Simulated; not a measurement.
# IrAs₃: crystal structure

IrAs₃ (space group Im3̄, No. 204); a = 8.584 Å. This is the relaxed structure, by PBE.

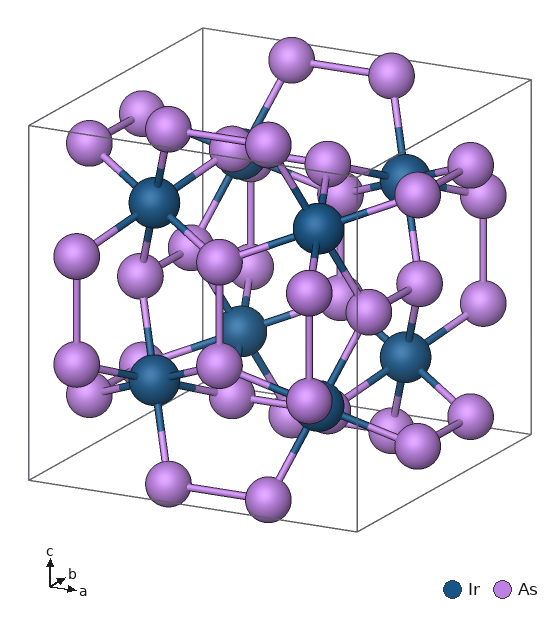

The frame is the conventional cell.

Each Ir has six As neighbours, 2.47 Å away, at the corners of a distorted octahedron. The IrAs₆ octahedra share corners with one another. Each As is bound to two As and two Ir. The bonds link all atoms into one three-dimensional net.

The conventional cell holds 8 formula units in 632.5 Å³, which makes a density of 8.76 g/cm³.

Measured cost: 71 s on 4 threads of Arm Neoverse V2, shared host (cell relaxation, PBE, As3Ir, 16 atoms, k-mesh 7×7×7, cutoff 420 eV).
